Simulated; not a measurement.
**Geometry relaxation, with input and output: Sn₃ClO₆ (part 3 of 3)**

Sn₃ClO₆ (slab, 20 atoms in the cell); DFT LDA, scalar-relativistic, plane waves, PAW, PAW set soft_1, no spin polarisation; cutoff 420 eV, 3×3×1 k-mesh, Gaussian smearing of 0.05 eV. The structure derives from an entry of the Crystallography Open Database. The input holds or restrains some coordinates. It belongs to a series of runs on one base structure; here: end point B relaxed.

Geometry of the input (Å; fractional positions):
```
5.7084  0.0000  0.0000
1.7796  5.4239  0.0000
0.0000  0.0000  17.0271
Sn 0.0000  0.0000  0.0587
Sn 0.3812  0.3812  0.1265
O  0.1602  0.1602  0.1415
O  0.0759  0.6865  0.1265
O  0.6022  0.6022  0.1115
O  0.6865  0.0759  0.1265
Sn 0.7623  0.7623  0.1943
Sn 0.1435  0.1435  0.2621
O  0.9225  0.9225  0.2771
O  0.8382  0.4488  0.2621
O  0.3645  0.3645  0.2471
O  0.4488  0.8382  0.2621
Sn 0.5247  0.5247  0.3299
Sn 0.9059  0.9059  0.3977
O  0.6849  0.6849  0.4127
O  0.6006  0.2112  0.3977
O  0.1268  0.1268  0.3827
O  0.2112  0.6006  0.3977
Cl 0.4708  0.0076  0.4403
Cl 0.4989  -0.5011  0.4738
```

**Trajectory as extended XYZ, continued**
```
20
Lattice="5.7084 0.0000 0.0000 1.7796 5.4239 0.0000 0.0000 0.0000 17.0271" Properties=species:S:1:pos:R:3:forces:R:3 step=4 energy=-44018.71473
Sn    0.0000    0.0000    1.0000    0.3033   0.1923  -0.6349
Sn    2.8542    2.0674    2.1543    1.4360   1.0683   1.8526
O     1.1995    0.8688    2.4097    0.6002   0.4718  -0.1472
O     1.6547    3.7234    2.1543    0.0842  -0.6549  -0.5057
O     4.5089    3.2661    1.8990   -1.8335  -1.2927  -1.1152
O     4.0537    0.4115    2.1543   -0.5794   0.3263  -0.5006
Sn    5.6288    4.0875    3.2543   -0.0395   0.1457   0.0601
Sn    1.0562    0.8049    4.4876    0.2051   0.0881  -0.2277
O     6.8983    4.9788    4.5596    0.0818  -0.0677  -0.4883
O     5.5466    2.4352    4.4547   -0.1134  -0.0897  -0.1640
O     2.7181    1.9700    4.1993   -0.0352  -0.0122  -0.0132
O     4.0487    4.5745    4.4904   -0.0699   0.0893  -0.0095
Sn    3.8946    2.8620    5.5854    0.5216   0.1110   0.5594
Sn    6.8884    4.7954    6.5371   -0.8842  -0.3792  -0.3326
O     5.3540    3.5655    6.9070    0.2330  -0.0978  -0.3743
O     3.7796    0.9596    6.7138   -0.6204  -1.0071   0.6081
O     0.7642    0.7702    6.4620   -0.1686  -0.0175  -0.0284
O     2.2978    3.2126    6.7465    0.5821  -0.5430   0.2274
Cl    2.7500    0.1782    7.8662    0.6160   1.1274   0.3233
Cl    1.8549   -2.5373    8.6155   -0.3196   0.5408   0.9109
20
Lattice="5.7084 0.0000 0.0000 1.7796 5.4239 0.0000 0.0000 0.0000 17.0271" Properties=species:S:1:pos:R:3:forces:R:3 step=6 energy=-44019.48323
Sn    0.0000    0.0000    1.0000    0.2800   0.1590  -0.5785
Sn    2.8542    2.0674    2.1543    1.4248   1.1017   2.1034
O     1.1995    0.8688    2.4097    0.7110   0.4796  -0.0676
O     1.6547    3.7234    2.1543    0.1051  -0.7395  -0.5911
O     4.5089    3.2661    1.8990   -1.9322  -1.3386  -1.2571
O     4.0537    0.4115    2.1543   -0.6405   0.3534  -0.5226
Sn    5.6145    4.0816    3.2521   -0.0366   0.0396   0.0252
Sn    1.0776    0.7948    4.4913    0.0643   0.0266   0.1117
O     6.9199    4.9426    4.5108    0.0897  -0.0279   0.1605
O     5.5411    2.4081    4.4399   -0.0030  -0.0827  -0.0568
O     2.7404    1.9715    4.2264   -0.0508   0.0094   0.0989
O     4.0561    4.5617    4.5189    0.0285  -0.0406   0.0086
Sn    3.9476    2.8442    5.6568    0.4880  -0.0529   0.1497
Sn    6.8466    4.6926    6.4927   -0.1735  -0.1868  -0.1771
O     5.3602    3.5308    6.9433   -0.1722  -0.1978  -0.0384
O     3.7555    0.8727    6.7680   -0.6184  -0.3350   0.9380
O     0.7198    0.6979    6.4686    0.0229  -0.2577   0.0269
O     2.3722    3.1572    6.8467    0.3374  -0.0100   0.5124
Cl    2.8054    0.3577    8.0984    0.5395   0.7025  -0.6877
Cl    1.7066   -2.3127    8.8943   -0.4653   0.3971  -0.1588
20
Lattice="5.7084 0.0000 0.0000 1.7796 5.4239 0.0000 0.0000 0.0000 17.0271" Properties=species:S:1:pos:R:3:forces:R:3 step=7 energy=-44019.71852
Sn    0.0000    0.0000    1.0000    0.2756   0.1593  -0.5583
Sn    2.8542    2.0674    2.1543    1.4146   1.0959   2.2287
O     1.1995    0.8688    2.4097    0.7587   0.4659   0.0178
O     1.6547    3.7234    2.1543    0.1085  -0.7515  -0.5940
O     4.5089    3.2661    1.8990   -1.9268  -1.3216  -1.2337
O     4.0537    0.4115    2.1543   -0.6477   0.3187  -0.4749
Sn    5.6141    4.0778    3.2557   -0.0203  -0.0236  -0.0576
Sn    1.0881    0.7827    4.5004    0.0102   0.0012   0.2165
O     6.9308    4.9227    4.5127    0.0302  -0.0508   0.2143
O     5.5473    2.3900    4.4346    0.0265  -0.0297  -0.0300
O     2.7458    1.9703    4.2425   -0.0270   0.0307   0.1312
O     4.0655    4.5506    4.5320    0.0636  -0.0668   0.0205
Sn    3.9808    2.8300    5.6811    0.2523  -0.1479   0.0229
Sn    6.8331    4.6504    6.4918   -0.0882  -0.0495  -0.0196
O     5.3553    3.5002    6.9737    0.0050  -0.0825   0.0192
O     3.7560    0.8611    6.7946   -0.3981  -0.2110   0.7384
O     0.7174    0.6540    6.4818   -0.0186  -0.2395  -0.0904
O     2.4160    3.1525    6.9070    0.2919   0.0672   0.6039
Cl    2.8180    0.4363    8.1354    0.3530   0.5040  -0.6345
Cl    1.5861   -2.1723    8.9567   -0.4653   0.3303  -0.5188
20
Lattice="5.7084 0.0000 0.0000 1.7796 5.4239 0.0000 0.0000 0.0000 17.0271" Properties=species:S:1:pos:R:3:forces:R:3 step=9 energy=-44020.22861
Sn    0.0000    0.0000    1.0000    0.2762   0.1658  -0.5265
Sn    2.8542    2.0674    2.1543    1.3895   1.0885   2.4664
O     1.1995    0.8688    2.4097    0.8349   0.4452   0.1640
O     1.6547    3.7234    2.1543    0.1331  -0.7581  -0.6122
O     4.5089    3.2661    1.8990   -1.9385  -1.3119  -1.2193
O     4.0537    0.4115    2.1543   -0.6582   0.2764  -0.3973
Sn    5.6158    4.0703    3.2591    0.0245  -0.0948  -0.0258
Sn    1.0993    0.7623    4.5178   -0.0444  -0.0698   0.3540
O     6.9376    4.8922    4.5273   -0.0265  -0.1196   0.1181
O     5.5603    2.3678    4.4299    0.0229   0.0819  -0.0102
O     2.7471    1.9757    4.2768    0.0140   0.0775   0.1479
O     4.0848    4.5318    4.5571    0.0365  -0.0733   0.0420
Sn    4.0349    2.8078    5.7195    0.1306  -0.4534  -0.1947
Sn    6.8010    4.6293    6.5050   -0.1998   0.5290   0.0881
O     5.3551    3.4712    7.0345    0.1984   0.0746   0.0449
O     3.7625    0.8884    6.8251    0.1995   0.0838  -0.1460
O     0.7001    0.6146    6.4903   -0.0403  -0.2222  -0.2905
O     2.4865    3.1999    7.0300    0.3675   0.2573   1.5532
Cl    2.8290    0.5913    8.1596   -0.0138   0.1173   0.0721
Cl    1.3079   -1.8895    8.9068   -0.7069  -0.0950  -1.6290
20
Lattice="5.7084 0.0000 0.0000 1.7796 5.4239 0.0000 0.0000 0.0000 17.0271" Properties=species:S:1:pos:R:3:forces:R:3 step=11 energy=-44020.86128
Sn    0.0000    0.0000    1.0000    0.2686   0.1870  -0.4825
Sn    2.8542    2.0674    2.1543    1.3649   1.0236   2.6356
O     1.1995    0.8688    2.4097    0.8817   0.4258   0.2631
O     1.6547    3.7234    2.1543    0.1738  -0.7751  -0.6272
O     4.5089    3.2661    1.8990   -1.9431  -1.3074  -1.2082
O     4.0537    0.4115    2.1543   -0.6610   0.2201  -0.3468
Sn    5.6217    4.0576    3.2628    0.0033  -0.0824  -0.0059
Sn    1.1065    0.7369    4.5340    0.0943  -0.0463   0.1645
O     6.9362    4.8689    4.5395   -0.0348  -0.0345   0.0018
O     5.5764    2.3505    4.4284   -0.0135   0.0540   0.0069
O     2.7449    1.9753    4.3020    0.0412   0.0265   0.0478
O     4.0969    4.5034    4.5735    0.0011   0.0241  -0.0159
Sn    4.0653    2.7731    5.7305    0.0515  -0.0962   0.0322
Sn    6.7567    4.6810    6.5190   -0.2836   0.1870   0.1176
O     5.3490    3.4767    7.0693    0.1163   0.2072  -0.0688
O     3.7545    0.9392    6.8229    0.1198   0.0128  -0.6203
O     0.7083    0.5909    6.4840    0.0912  -0.0653  -0.0238
O     2.4815    3.2572    7.0923    0.1965   0.3797   1.5825
Cl    2.9997    0.7537    8.2850   -0.0834   0.0720   0.4841
Cl    1.0124   -1.6672    8.7902   -0.3837  -0.4118  -1.9364
20
Lattice="5.7084 0.0000 0.0000 1.7796 5.4239 0.0000 0.0000 0.0000 17.0271" Properties=species:S:1:pos:R:3:forces:R:3 step=12 energy=-44021.05550
Sn    0.0000    0.0000    1.0000    0.2639   0.2070  -0.4589
Sn    2.8542    2.0674    2.1543    1.3625   0.9648   2.6358
O     1.1995    0.8688    2.4097    0.8885   0.4406   0.3395
O     1.6547    3.7234    2.1543    0.1834  -0.7843  -0.6083
O     4.5089    3.2661    1.8990   -1.9322  -1.3012  -1.1877
O     4.0537    0.4115    2.1543   -0.6588   0.1880  -0.3374
Sn    5.6253    4.0506    3.2645   -0.0055  -0.0306  -0.0492
Sn    1.1157    0.7319    4.5466    0.0203   0.0509  -0.0255
O     6.9322    4.8698    4.5423    0.0347   0.0783   0.0930
O     5.5784    2.3511    4.4375    0.0431  -0.0500   0.0376
O     2.7504    1.9764    4.3047   -0.0469  -0.0405  -0.0467
O     4.0998    4.5010    4.5737   -0.0087   0.0454  -0.0463
Sn    4.0560    2.7710    5.7277    0.0374   0.3324  -0.0082
Sn    6.7199    4.7294    6.5251   -0.0429  -0.1085  -0.1247
O     5.3236    3.5165    7.0689   -0.0964   0.0493  -0.0245
O     3.6869    0.9507    6.7593   -0.4548  -0.0239   0.5757
O     0.7277    0.5819    6.4945   -0.0872  -0.0670   0.1139
O     2.4320    3.2732    7.0912    0.0739  -0.4356  -0.7912
Cl    3.1437    0.8436    8.3818    0.3543   0.1054  -0.6910
Cl    0.9380   -1.6120    8.6293    0.0709   0.3791   0.6056
20
Lattice="5.7084 0.0000 0.0000 1.7796 5.4239 0.0000 0.0000 0.0000 17.0271" Properties=species:S:1:pos:R:3:forces:R:3 step=14 energy=-44021.15817
Sn    0.0000    0.0000    1.0000    0.3290   0.2174  -0.4795
Sn    2.8542    2.0674    2.1543    1.3045   1.0193   2.4873
O     1.1995    0.8688    2.4097    0.8315   0.5030   0.2935
O     1.6547    3.7234    2.1543    0.1860  -0.7429  -0.6557
O     4.5089    3.2661    1.8990   -1.9996  -1.3743  -1.2818
O     4.0537    0.4115    2.1543   -0.6687   0.3568  -0.4716
Sn    5.6229    4.0693    3.2473    0.0106  -0.0526   0.0577
Sn    1.0958    0.7788    4.5485   -0.0550  -0.0316  -0.0059
O     6.9106    4.9240    4.5214    0.0300  -0.0115  -0.0032
O     5.5651    2.3992    4.4508    0.0534   0.0171  -0.0416
O     2.7280    2.0123    4.2801    0.0031  -0.0177   0.0225
O     4.0875    4.5542    4.5381   -0.0580   0.0490   0.0300
Sn    4.0090    2.8454    5.6949    0.2240   0.0932  -0.0255
Sn    6.6568    4.7849    6.4911   -0.1450  -0.0655   0.0352
O     5.2439    3.6011    7.0595   -0.0044   0.0475  -0.0179
O     3.5749    1.0096    6.6946   -0.0557   0.0818   0.2964
O     0.6671    0.6298    6.4895   -0.0244  -0.0394   0.1240
O     2.3755    3.2983    6.9964    0.0391   0.0345   0.3711
Cl    3.4606    1.0540    8.3938    0.0719  -0.1791  -0.4327
Cl    0.8709   -1.4979    8.5563   -0.0723   0.0949  -0.2992
20
Lattice="5.7084 0.0000 0.0000 1.7796 5.4239 0.0000 0.0000 0.0000 17.0271" Properties=species:S:1:pos:R:3:forces:R:3 step=15 energy=-44021.17590
Sn    0.0000    0.0000    1.0000    0.3342   0.2163  -0.4732
Sn    2.8542    2.0674    2.1543    1.2882   1.0188   2.5384
O     1.1995    0.8688    2.4097    0.8365   0.5146   0.3430
O     1.6547    3.7234    2.1543    0.1756  -0.7373  -0.6501
O     4.5089    3.2661    1.8990   -1.9688  -1.3534  -1.2348
O     4.0537    0.4115    2.1543   -0.6665   0.3522  -0.4598
Sn    5.6234    4.0706    3.2493   -0.0070  -0.0254  -0.0030
Sn    1.0950    0.7830    4.5557   -0.0102  -0.0060  -0.0249
O     6.9140    4.9219    4.5236    0.0367   0.0141   0.0419
O     5.5698    2.4070    4.4561    0.0351  -0.0054   0.0057
O     2.7325    2.0163    4.2857   -0.0255  -0.0303  -0.0035
O     4.0887    4.5617    4.5441   -0.0121   0.0105   0.0238
Sn    4.0157    2.8554    5.7034    0.0459   0.0568  -0.0836
Sn    6.6514    4.7872    6.4953   -0.0341  -0.0713  -0.0402
O     5.2383    3.6120    7.0743    0.0086   0.0184  -0.0376
O     3.5691    1.0164    6.6839   -0.0548   0.0960   0.0881
O     0.6640    0.6310    6.4996   -0.0444  -0.0045   0.0022
O     2.3802    3.3079    7.0234    0.0316   0.0195   0.1164
Cl    3.4962    1.0458    8.3747   -0.0059  -0.0042  -0.1106
Cl    0.8792   -1.4184    8.5432    0.0365  -0.0799  -0.0380
20
Lattice="5.7084 0.0000 0.0000 1.7796 5.4239 0.0000 0.0000 0.0000 17.0271" Properties=species:S:1:pos:R:3:forces:R:3 step=17 energy=-44021.18019
Sn    0.0000    0.0000    1.0000    0.3415   0.2200  -0.4806
Sn    2.8542    2.0674    2.1543    1.2705   1.0098   2.5227
O     1.1995    0.8688    2.4097    0.8238   0.5052   0.3313
O     1.6547    3.7234    2.1543    0.1851  -0.7366  -0.6671
O     4.5089    3.2661    1.8990   -1.9708  -1.3479  -1.2242
O     4.0537    0.4115    2.1543   -0.6595   0.3464  -0.4460
Sn    5.6250    4.0704    3.2485    0.0158   0.0011  -0.0159
Sn    1.0918    0.7835    4.5559   -0.0119  -0.0140   0.0050
O     6.9228    4.9114    4.5253    0.0039   0.0005  -0.0111
O     5.5697    2.4066    4.4528   -0.0011   0.0111  -0.0052
O     2.7280    2.0148    4.2823    0.0166   0.0174  -0.0057
O     4.0938    4.5693    4.5458   -0.0107  -0.0134   0.0018
Sn    4.0132    2.8606    5.6940    0.0026  -0.0101  -0.0004
Sn    6.6477    4.7847    6.4953    0.0122  -0.0218  -0.0042
O     5.2372    3.6097    7.0670    0.0023   0.0010  -0.0090
O     3.5576    1.0223    6.6660   -0.0262   0.0158  -0.0070
O     0.6490    0.6380    6.5004    0.0058   0.0022   0.0032
O     2.3893    3.3150    7.0333   -0.0208   0.0145   0.0051
Cl    3.4883    1.0374    8.3529   -0.0004   0.0022  -0.0050
Cl    0.9043   -1.4267    8.5512    0.0212  -0.0034   0.0124
```

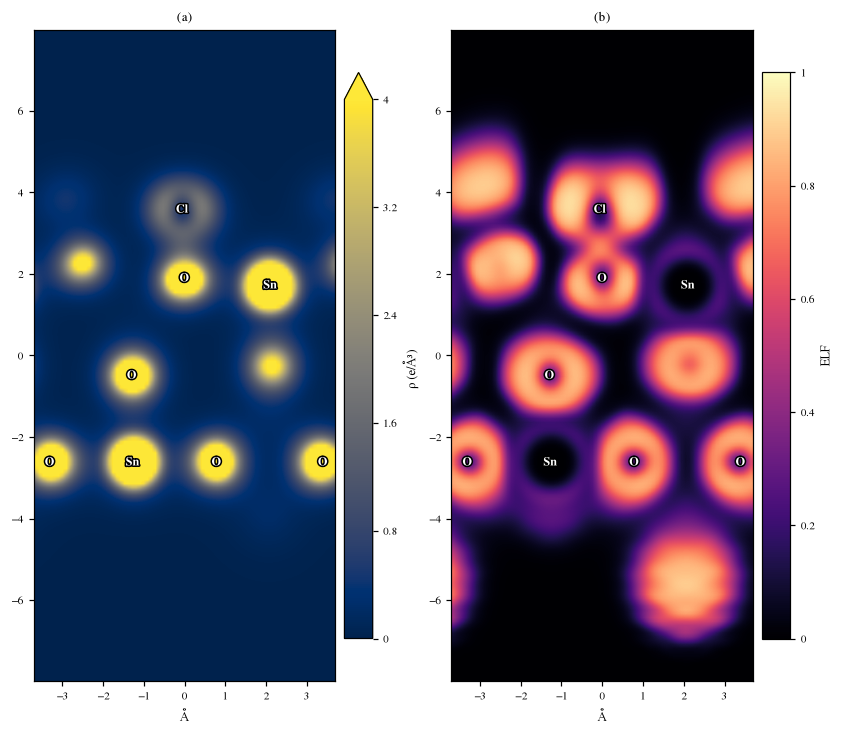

(a) valence electron density; (b) ELF on the (110) plane of the calculation cell, a cut from vacuum to vacuum. Sn–O (2.04 Å): ρ is about 0.67 e/Å³ halfway; the ELF is about 0.30 at the midpoint. Sn–O (2.12 Å): ρ is about 0.57 e/Å³ halfway; the ELF is about 0.25 at the midpoint. The density dies away to nearly zero in the vacuum. In a PAW calculation such maps are meaningful between the atoms, not at the nuclei.

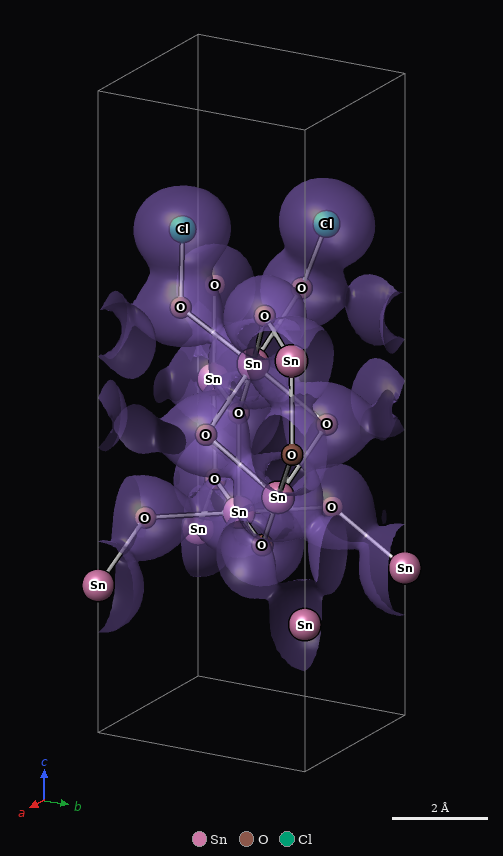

Isosurface of the valence pseudo-density at 0.5 e/Å³ (purple), seen slightly off an axis. Sticks mark near contacts. At this value the density is joined into sheets; it holds about 80 % of the electrons treated as valence (semicore included). It is pinched off along the Sn–Cl (2.81 Å) contacts. On the grid the lowest density along these lines, outside the cores, is 1.4 e/Å³ (Cl–O, 1.69 Å), 0.88 e/Å³ (Sn–O, 1.92 Å), 0.23 e/Å³ (Sn–Cl, 2.81 Å) and 0.76 e/Å³ (Sn–O, 1.99 Å).

**Results in brief**

```json
{"quantity": "outcome", "value": "converged under the restraints of the input"}
{"quantity": "electrons treated", "value": "170"}
{"quantity": "free energy", "value": "−44021.1802 eV"}
{"quantity": "Fermi energy", "value": "1.614 eV"}
{"quantity": "gap on the k-point mesh", "value": "1.32 eV"}
{"quantity": "final volume", "value": "527.19 Å³"}
{"quantity": "largest force (length of the vector) at the end, held atoms and coordinates included", "value": "3.000 eV/Å"}
{"quantity": "wall time", "value": "2.9 min (CPU time 11 min)"}
{"quantity": "peak memory", "value": "1.4 GiB"}
```

**Remarks**

Warnings of the run: the PAW datasets were made with another functional; the exchange-correlation potential is rough where the density is thin.

Hardware used: 4 threads of Arm Neoverse V1. The host was shared, and the program was a development build.
